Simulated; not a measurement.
# Li vacancy in Li₂O: how the atoms around it move

A Li vacancy in Li₂O, a crystal with space group Fm3̄m: charge state +1, in a supercell of 80 atoms. The atoms were relaxed with PBEsol.

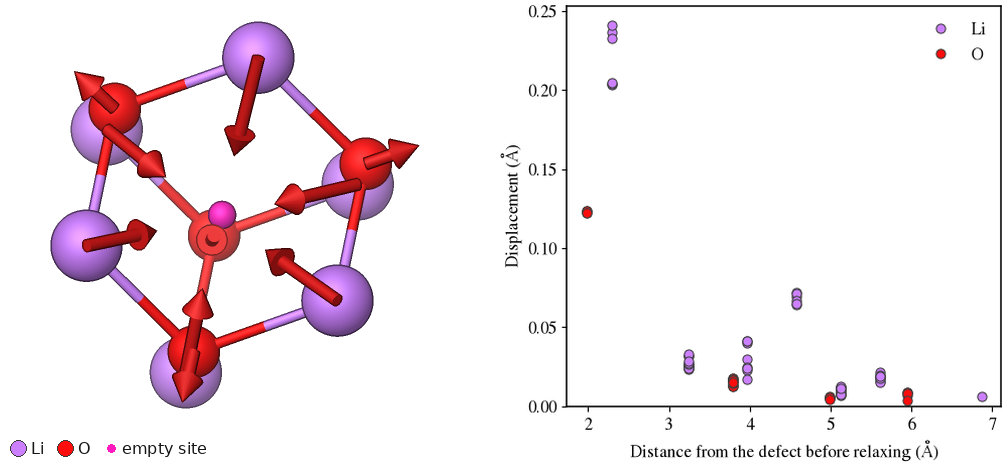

Left: the surroundings of the defect before relaxing, with arrows 6 times as long as the displacements. Right: how far each atom moves.

The nearest neighbours of the empty site are four O. Their distance from it grows from 1.98 to 2.11 Å on average. Six Li from farther out come as near as that, 2.05–2.09 Å away. The largest displacement is 0.24 Å; beyond 4.9 Å, half the shortest distance between a defect and its periodic image, no atom moves by more than 0.03 Å.

Cost of the run (relaxation of atoms, PBEsol, Li53O27, 80 atoms, charge +1, k-mesh 1×1×1, cutoff 420 eV): 30 s of wall time on 4 threads of Intel Xeon 6975P-C (Granite Rapids), shared host.
